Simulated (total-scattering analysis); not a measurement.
# Pair distribution function of aqueous RbBr, 0.6 mol/kg

The sample is aqueous RbBr, 0.6 mol/kg at 300 K, 906 atoms in a periodic box. The method: classical molecular dynamics, Joung-Cheatham ions (J. Phys. Chem. B 112, 9020 (2008)); SPC/E water (Berendsen, Grigera and Straatsma, J. Phys. Chem. 91, 6269 (1987)). The density is 1.06 g/cm³. All curves are averages over 12.5 ps.

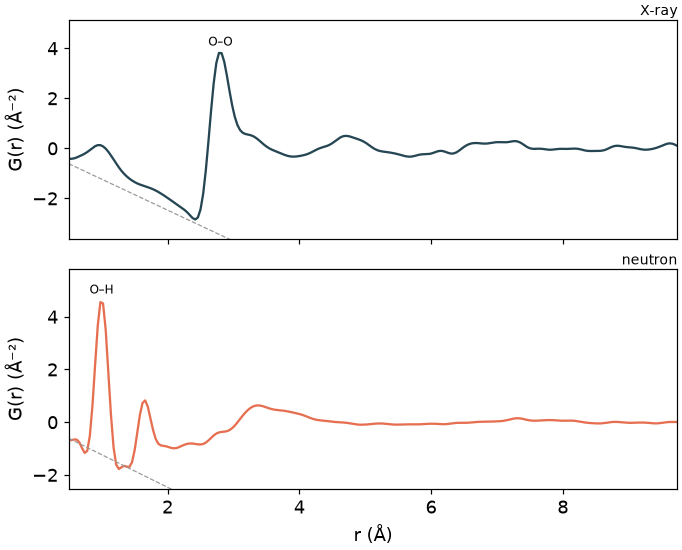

In the X-ray curve the peak at 2.80 Å comes mainly from O–O pairs. In the neutron curve the peak at 1.00 Å comes mainly from O–H pairs. X-rays bring out O–O (56 % of their weight at Q = 0, 9 % for neutrons), neutrons H–H (48 % against 3 %). Hydrogen is taken as deuterium. The dashed line is −4πρ₀r, with 0.0984 atoms per Å³, which an ideal G(r) follows below the shortest distance between atoms. The curves include the broadening of a measurement up to Q = 25 Å⁻¹ with a Lorch window.

Values given without a source come from calculations.

Measured cost: 86 s on 1 thread of Arm Neoverse V1, shared host (LAMMPS, dynamics of 21800 steps in all, RbH200BrO100, 906 atoms).
